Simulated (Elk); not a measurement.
## LiBr: optical spectrum from first principles

Aim: the dielectric function of LiBr, and the optical constants that follow from it.

Calculated with Elk 11.2.3 (patched build); DFT, LDA, all-electron APW+lo, Dirac cores, scalar-relativistic bands, independent-particle optical response without local fields.

## Step 1: The structure

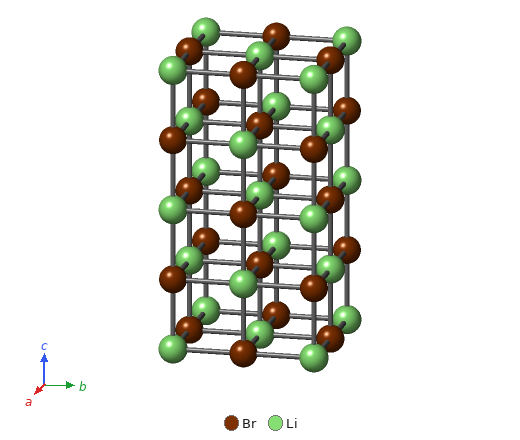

The starting structure, seen slightly off an axis (bromine brown, lithium green). 1×1×2 cells are drawn. This picture shows the conventional cell, with its axes. Some periodic images of atoms are drawn too.

Structure file:

```cif
data_structure
_symmetry_space_group_name_H-M 'P 1'
_symmetry_Int_Tables_number 1
_cell_length_a 3.8900
_cell_length_b 3.8900
_cell_length_c 3.8900
_cell_angle_alpha 60.000
_cell_angle_beta 60.000
_cell_angle_gamma 60.000
_cell_volume 41.62
loop_
_atom_site_label
_atom_site_type_symbol
_atom_site_fract_x
_atom_site_fract_y
_atom_site_fract_z
_atom_site_occupancy
Br1 Br 0.50000 0.50000 0.50000 1
Li2 Li 0.00000 0.00000 0.00000 1
```

## Step 2: Ground state

The self-consistent density comes first; it also tells whether there is a gap, which decides the occupations and the need for a Drude term.

This step: DFT, LDA, all-electron APW+lo, Dirac cores, scalar-relativistic bands, ground state (Elk 11.2.3 (patched build)).

elk.in

```
tasks
  0
  120

xctype
  3

nempty
  12

lorbcnd
  .true.

rgkmax
  7.0

swidth
  0.0018375

maxscl
  100

epsengy
  1e-05

sppath
  './'

avec
  0.000000000000 5.197975164702 5.197975164702
  5.197975164702 0.000000000000 5.197975164702
  5.197975164702 5.197975164702 0.000000000000

atoms
  2
  'Br.in'
  1
  0.500000000000 0.500000000000 0.500000000000   0.000 0.000 0.000
  'Li.in'
  1
  0.000000000000 0.000000000000 0.000000000000   0.000 0.000 0.000

ngridk
  10 10 10
```

Run with:

```bash
> OMP_NUM_THREADS=4 elk
```

Numbers of over 12 decimals in the logs are rounded to 6 here.

The program printed:

```text
┌─────────────────────────┐
│ Elk code version 11.2.3 │
└─────────────────────────┘

All units are atomic (Hartree, Bohr, etc.)

┌─────────────────────────────────────────────────┐
│ Ground-state run starting from atomic densities │
└─────────────────────────────────────────────────┘

Lattice vectors :
   0.000000000       5.197975165       5.197975165
   5.197975165       0.000000000       5.197975165
   5.197975165       5.197975165       0.000000000

Reciprocal lattice vectors :
 -0.6043877768      0.6043877768      0.6043877768
  0.6043877768     -0.6043877768      0.6043877768
  0.6043877768      0.6043877768     -0.6043877768

Unit cell volume      :    280.8876186
Brillouin zone volume :   0.8830941522

Muffin-tin inner radius fraction :   0.1000000000E-01

Nuclei treated as point charges

Species : 1 (Br)
 parameters loaded from : Br.in
 name : bromine
 nuclear charge    :   -35.00000000
 electronic charge :    35.00000000
 atomic mass :    145656.0816
 muffin-tin radius :    2.400000000
 number of radial points in muffin-tin :    497
 inner part over the whole radius :   0.9934012010E-02
 number on inner part of muffin-tin    :    352
 approximate nuclear radius :   0.7858070945E-04
 number of mesh points to nuclear radius :    172
 atomic positions (lattice), magnetic fields (Cartesian) :
  1 :   0.00000000  0.00000000  0.00000000    0.00000000  0.00000000  0.00000000

Species : 2 (Li)
 parameters loaded from : Li.in
 name : lithium
 nuclear charge    :   -3.000000000
 electronic charge :    3.000000000
 atomic mass :    12652.66898
 muffin-tin radius :    1.800000000
 number of radial points in muffin-tin :    297
 inner part over the whole radius :   0.9806707936E-02
 number on inner part of muffin-tin    :    201
 approximate nuclear radius :   0.4000070961E-04
 number of mesh points to nuclear radius :     75
 atomic positions (lattice), magnetic fields (Cartesian) :
  1 :   0.50000000  0.50000000  0.50000000    0.00000000  0.00000000  0.00000000

Total number of atoms per unit cell :    2
Total muffin-tin volume :    82.33486027
 ratio of muffin-tin to unit cell volume :   0.2931238503

Spin treatment :
 spin-unpolarised

Number of Bravais lattice symmetries :   48
Number of crystal symmetries         :   48
Crystal has inversion symmetry
Real symmetric eigensolver will be used

k-point grid :     10    10    10
k-point offset :    0.000000000       0.000000000       0.000000000
k-point set is reduced with full crystal symmetry group
Total number of k-points :       47

Muffin-tin radius times maximum |G+k| :    7.000000000
 using average radius
Maximum |G+k| for APW functions       :    3.333333333
Maximum (1/2)|G+k|²                   :    5.555555556
Maximum |G| for potential and density :    12.00000000
Constant for pseudocharge density :    7
 order of it for each species :   14  14
 order of it for pair densities of each species (exact exchange by exxq0 0: 14) :   13   5
Radial integration step length :    1

G-vector grid sizes :     30    30    30
Number of G-vectors :     8099

Maximum angular momentum used for
 APW functions            :    8
 outer part of muffin-tin :    6
 inner part of muffin-tin :    2

Total nuclear charge    :   -38.00000000
Total core charge       :    18.00000000
Total valence charge    :    20.00000000
Total excess charge     :    0.000000000
Total electronic charge :    38.00000000

Effective Wigner radius, rₛ :    1.208426193

Number of empty states         :     24
Total number of valence states :     35
Total number of core states    :     18

Conduction state local-orbitals added automatically
Third-order local-orbitals added for an l without core states : F
Total number of local-orbitals :    118

Exchange-correlation functional :      3     0     0
 Perdew-Wang/Ceperley-Alder, Phys. Rev. B 45, 13244 (1992)
 gradient requirement :    0
 local density approximation (LDA)

Smearing type :    3
 Fermi-Dirac
Smearing width :   0.1837500000E-02
Effective electronic temperature (K) :    580.2366081

Mixing type :    3
 Broyden mixing, J. Phys. A: Math. Gen. 17, L317 (1984)

Kohn-Sham potential initialised from atomic data

┌──────────────────────────────┐
│ Self-consistent loop started │
└──────────────────────────────┘

┌─────────────────┐
│ Loop number : 1 │
└─────────────────┘

Energies :
 Fermi                       :    -0.33633933908201E-01
 sum of occupied eigenvalues :     -1519.9519045948
 electron kinetic            :      2675.6128454938
 core electron kinetic       :      2430.7290252340
 Coulomb                     :     -5195.9616667455
 Coulomb potential           :     -4071.4143004763
 nuclear-nuclear             :     -283.11811424678
 electron-nuclear            :     -5757.9361637294
 Hartree                     :      845.09261123066
 Madelung                    :     -3160.2545165074
 xc potential                :     -124.15044961227
 exchange                    :     -87.404899667844
 correlation                 :     -3.355179
 electron entropic           :    -0.41188426497629E-11
 total energy                :     -2611.1088996825

Density of states at Fermi energy :   0.5438338987E-07
 (states/Hartree/unit cell)

Estimated indirect band gap :   0.1758787591
 from k-point 15 to k-point 1
Estimated direct band gap   :   0.1759886393
 at k-point 1

Charges :
 core                        :    18.00000000
 valence                     :    20.00000000
 interstitial                :    2.333009465
 muffin-tins (core leakage)
  species : 1 (Br)
   atom 1                    :    33.58464031     (  0.1751023678E-04)
  species : 2 (Li)
   atom 1                    :    2.082350230     (   0.000000000    )
 total in muffin-tins        :    35.66699054
 total calculated charge     :    37.99998445
 total charge                :    38.00000000
 error                       :   0.1555188165E-04

┌─────────────────┐
│ Loop number : 2 │
└─────────────────┘

Energies :
 Fermi                       :    -0.32723448421176E-01
 sum of occupied eigenvalues :     -1519.9154514814
 electron kinetic            :      2675.0011917489
 core electron kinetic       :      2430.4250506324
 Coulomb                     :     -5195.9571314984
 Coulomb potential           :     -4071.4231967443
 nuclear-nuclear             :     -283.11811424678
 electron-nuclear            :     -5757.9183270756
 Hartree                     :      845.07930982407
 Madelung                    :     -3160.2455331262
 xc potential                :     -123.49344648612
 exchange                    :     -87.404419501805
 correlation                 :     -3.355156
 electron entropic           :    -0.41186126230747E-11
 total energy                :     -2611.7155156474

Density of states at Fermi energy :   0.5438206679E-07
 (states/Hartree/unit cell)

Estimated indirect band gap :   0.1757706351
 from k-point 15 to k-point 1
Estimated direct band gap   :   0.1758819539
 at k-point 1

Charges :
 core                        :    18.00000000
 valence                     :    20.00000000
 interstitial                :    2.333879921
 muffin-tins (core leakage)
  species : 1 (Br)
   atom 1                    :    33.58366676     (  0.1751023798E-04)
  species : 2 (Li)
   atom 1                    :    2.082453317     (   0.000000000    )
 total in muffin-tins        :    35.66612008
 total calculated charge     :    37.99998445
 total charge                :    38.00000000
 error                       :   0.1555034650E-04

RMS change in Kohn-Sham potential (target) :   0.6403267241E-01 (  0.1000000000E-05)
Absolute change in total energy (target)   :   0.6066159649     (  0.1000000000E-04)

[... 12 loops left out ...]

┌──────────────────┐
│ Loop number : 15 │
└──────────────────┘

Energies :
 Fermi                       :     0.60809790429808E-01
 sum of occupied eigenvalues :     -1516.4467149060
 electron kinetic            :      2675.7161712885
 core electron kinetic       :      2430.8421855798
 Coulomb                     :     -5195.8703165090
 Coulomb potential           :     -4071.9646198825
 nuclear-nuclear             :     -283.11811424678
 electron-nuclear            :     -5757.2234590432
 Hartree                     :      844.47125678103
 Madelung                    :     -3159.8880065677
 xc potential                :     -120.19826631194
 exchange                    :     -87.386189477875
 correlation                 :     -3.354066
 electron entropic           :    -0.41118497241720E-11
 total energy                :     -2610.8944003446

Density of states at Fermi energy :   0.5438259645E-07
 (states/Hartree/unit cell)

Estimated indirect band gap :   0.1704065203
 from k-point 15 to k-point 1
Estimated direct band gap   :   0.1706151433
 at k-point 1

Charges :
 core                        :    18.00000000
 valence                     :    20.00000000
 interstitial                :    2.384506206
 muffin-tins (core leakage)
  species : 1 (Br)
   atom 1                    :    33.52658560     (  0.1723449380E-04)
  species : 2 (Li)
   atom 1                    :    2.088908189     (   0.000000000    )
 total in muffin-tins        :    35.61549379
 total calculated charge     :    37.99998491
 total charge                :    38.00000000
 error                       :   0.1509072854E-04

RMS change in Kohn-Sham potential (target) :   0.3713190330E-08 (  0.1000000000E-05)
Absolute change in total energy (target)   :   0.3609563919E-05 (  0.1000000000E-04)

Convergence targets achieved

┌──────────────────┐
│ Loop number : 16 │
└──────────────────┘

Energies :
 Fermi                       :     0.60809792260065E-01
 sum of occupied eigenvalues :     -1516.4467150002
 electron kinetic            :      2675.7161711475
 core electron kinetic       :      2430.8421854993
 Coulomb                     :     -5195.8703164370
 Coulomb potential           :     -4071.9646198128
 nuclear-nuclear             :     -283.11811424678
 electron-nuclear            :     -5757.2234589698
 Hartree                     :      844.47125677957
 Madelung                    :     -3159.8880065306
 xc potential                :     -120.19826633481
 exchange                    :     -87.386189476947
 correlation                 :     -3.354066
 electron entropic           :    -0.41118501440278E-11
 total energy                :     -2610.8944004126

Density of states at Fermi energy :   0.5438259636E-07
 (states/Hartree/unit cell)

Estimated indirect band gap :   0.1704065192
 from k-point 15 to k-point 1
Estimated direct band gap   :   0.1706151422
 at k-point 1

Charges :
 core                        :    18.00000000
 valence                     :    20.00000000
 interstitial                :    2.384506208
 muffin-tins (core leakage)
  species : 1 (Br)
   atom 1                    :    33.52658560     (  0.1723449545E-04)
  species : 2 (Li)
   atom 1                    :    2.088908191     (   0.000000000    )
 total in muffin-tins        :    35.61549379
 total calculated charge     :    37.99998491
 total charge                :    38.00000000
 error                       :   0.1509073018E-04

┌──────────────────────────────┐
│ Self-consistent loop stopped │
└──────────────────────────────┘

Wrote STATE.OUT
```

Wall time 6.1 s (4 threads of Arm Neoverse V2, shared host); peak memory 0.07 GiB; 20 s of CPU time.

Read-outs, printed or worked out from the files:

- total energy: -2611 Ha
- Fermi energy: 1.655 eV
- DOS at the Fermi level: 2.00e-9 states/eV/cell
- gap on the k-mesh: 4.637 eV
- direct gap on the mesh: 4.643 eV

There is a gap, 4.64 eV on this mesh (points off the mesh can give less), so no carriers' term is needed.

## Step 3: Independent particles

The spectrum is a sum over vertical transitions between filled and empty bands at the fixed density, so many empty bands are needed.

This step: DFT, LDA, all-electron APW+lo, Dirac cores, scalar-relativistic bands, independent-particle optical response without local fields (Elk 11.2.3 (patched build)).

Edit elk.in of step 2 so:

```diff
@@ -1,4 +1,6 @@
 tasks
-  0
-  120
+  121
+
+optcomp
+  1 1
 
@@ -17,9 +19,7 @@
 swidth
-  0.0018375
+  0.0055124
 
-maxscl
-  100
-
-epsengy
-  1e-05
+wplot
+  400 100 0
+  0.0 0.58799
```

Run with:

```bash
> OMP_NUM_THREADS=4 elk
```

The program printed:

```text
┌─────────────────────────────────┐
│ Elk code version 11.2.3 started │
└─────────────────────────────────┘

┌────────────────────┐
│ Current task : 121 │
└────────────────────┘

Info(findsymcrys): atomic basis shift (lattice) :
  0.5000000000      0.5000000000      0.5000000000
See GEOMETRY.OUT for new atomic positions

Info(dielectric):
 dielectric tensor written to EPSILON_ij.OUT
 optical conductivity written to SIGMA_ij.OUT
 for components
  i = 1, j = 1

┌──────────────────┐
│ Elk code stopped │
└──────────────────┘
```

The job ended after 0.96 s (4 threads; peak memory 0.04 GiB).

Numbers from this step:

| Quantity | Value |
| --- | --- |
| electronic dielectric constant ε∞, mean over x, y and z (by symmetry where fewer were run) | 3.877 |
| main peak of Im epsilon, first axis | 7.633 eV |

The Im ε, E ∥ x has structure finer than the step of the table below, so its rows give means over 1 eV, whole bins alone (the curve runs from 0 to 16.0 eV). Peaks (eV: height): 7.0: 6.78, 7.6: 8.21, 8.8: 7.93.

Values under the direct gap are tails of Lorentzian lines. Im ε, E ∥ x against photon energy; means over each step:

```tsv
photon energy (eV)	Im ε, E ∥ x
1	0.0146
2	0.0335
3	0.0651
4	0.154
5	0.898
6	3.96
7	5.70
8	6.16
9	6.74
10	4.60
11	2.73
12	1.54
13	0.913
14	0.687
15	0.744
```

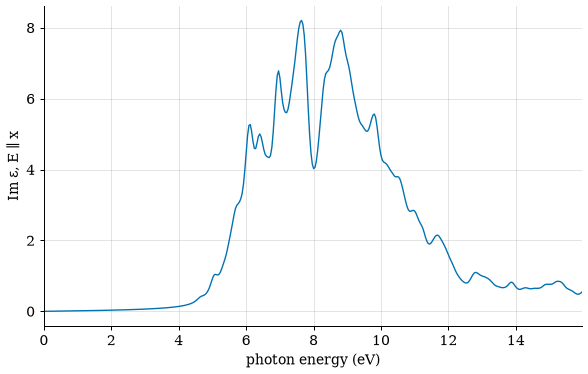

Im ε, E ∥ x against photon energy.

Re ε, E ∥ x against photon energy:

```tsv
photon energy (eV)	Re ε, E ∥ x
0	3.88
2	4.08
4	5.01
6	7.65
8	2.13
10	-1.90
12	-1.75
14	-0.417
```

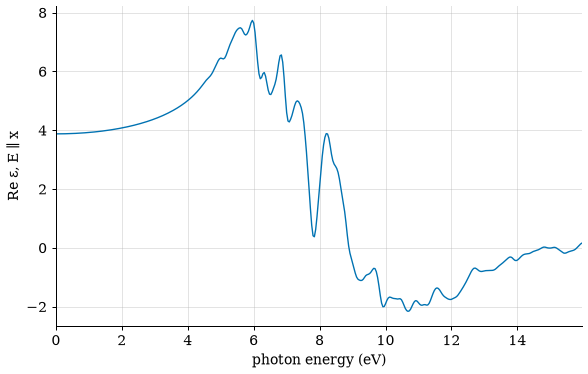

Re ε, E ∥ x, plotted against photon energy.

The reflectivity at normal incidence, E ∥ x has structure finer than the step of the table below, so its rows give means over 0.5 eV, whole bins alone (the curve runs from 0 to 16.0 eV). Peaks (eV: height): 7.72: 34.9, 11.32: 47.5, 12.28: 55.5, 13.32: 43.0, 14.00: 34.5, 15.48: 24.6.

Table of reflectivity at normal incidence, E ∥ x by photon energy; means over each step:

```tsv
photon energy (eV)	reflectivity at normal incidence, E ∥ x (%)
0.5	10.7
1.0	10.8
1.5	11.1
2.0	11.4
2.5	11.9
3.0	12.5
3.5	13.4
4.0	14.7
4.5	16.5
5.0	19.0
5.5	22.3
6.0	25.1
6.5	23.9
7.0	27.0
7.5	31.0
8.0	25.6
8.5	31.0
9.0	37.8
9.5	36.1
10.0	40.2
10.5	41.8
11.0	44.1
11.5	43.4
12.0	50.1
12.5	48.5
13.0	39.2
13.5	38.8
14.0	30.7
14.5	23.0
15.0	17.5
15.5	22.9
```

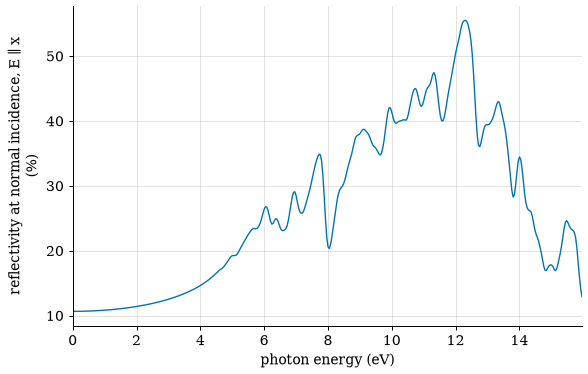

Reflectivity at normal incidence, E ∥ x against photon energy.

Table of refractive index n and extinction k by photon energy:

```tsv
photon energy (eV)	n	k
0	1.97	0
1	1.98	0.00366
2	2.02	0.00817
3	2.10	0.0152
4	2.24	0.0311
5	2.55	0.182
6	2.87	0.782
7	2.51	1.31
8	1.83	1.10
9	1.81	1.95
10	1.20	1.83
11	0.871	1.62
12	0.553	1.43
13	0.493	1.01
14	0.439	0.781
15	0.615	0.620
```

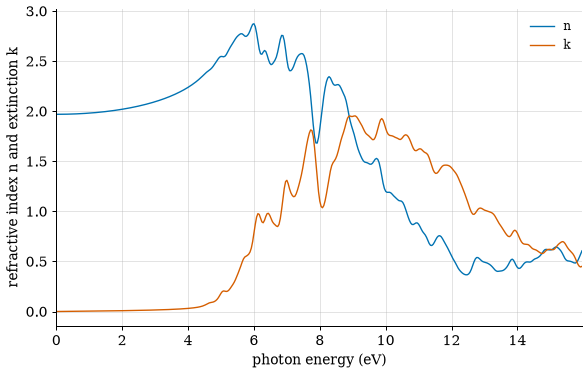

Refractive index n and extinction k against photon energy.

The loss function −Im 1/ε at q → 0, E ∥ x has structure finer than the step of the table below, so its rows give means over 1 eV, whole bins alone (the curve runs from 0 to 16.0 eV). Peaks (eV: height): 14.7: 1.53, 15.8: 2.06.

Values under the direct gap are tails of Lorentzian lines. Loss function −Im 1/ε at q → 0, E ∥ x against energy loss; means over each step:

```tsv
energy loss (eV)	loss function −Im 1/ε at q → 0, E ∥ x
1	9.4e-4
2	0.00199
3	0.00333
4	0.00586
5	0.0199
6	0.0639
7	0.0939
8	0.140
9	0.146
10	0.196
11	0.248
12	0.319
13	0.651
14	1.20
15	1.34
```

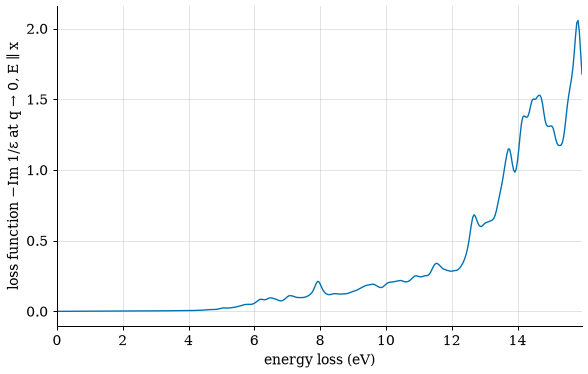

Loss function −Im 1/ε at q → 0, E ∥ x against energy loss.

At chosen wavelengths:

```tsv
wavelength (nm)	n	k	R (%)	1/α
1550	1.98	0.003	10.8	43 µm
800	2.00	0.006	11.1	11 µm
633	2.02	0.008	11.4	6.3 µm
405	2.10	0.016	12.6	2.0 µm
308	2.24	0.032	14.7	770 nm
248	2.55	0.182	19.2	108 nm
193	2.53	0.979	24.6	16 nm
```

Below the direct gap, k and the depth come from the tails of the Lorentzian lines, not from transitions.

Rows near the edge hang on the gap, which this functional as a rule makes too small, and phonon-assisted absorption is left out.

## Step 4: Summary of results

```yaml
electronic_dielectric_constant_eps_infinity_mean_over_x_y_and_z_by_symmetry_where_fewer_were_run_independent_particles: 3.88
main_peak_of_im_epsilon_first_axis: 7.63 eV
```

**Reading.** At this level (LDA, independent particles) LiBr has ε∞ = 3.88 and n = 1.98 at 1550 nm, and Im ε peaks at 7.6 eV. On the mesh the gap is 4.64 eV and the least direct gap 4.64 eV. Distinct maxima of Im ε, read by a parabola through the highest points, lie at 6.96 eV (6.8), 7.63 eV (8.2), 8.80 eV (7.9) and 9.79 eV (5.6). Excitons and phonon-assisted transitions are missing, and so are local fields; LDA gaps are as a rule too small, which pulls the onset down and ε∞ up. The sum runs over mesh points, so small or evenly spaced maxima can still be ripples of the mesh.

[Machine, clock and banner lines and Python warnings are left out of the logs.]

[Logs are printed without paths, hosts, clocks, repeated set-up lines and the standing remarks that a program may print on its own settings, such as how far it seeks lower states.]

[Hosts, paths, dates, database ids (printed as entryN), source tags and the programs' standing remarks are cut or masked in the printed files.]
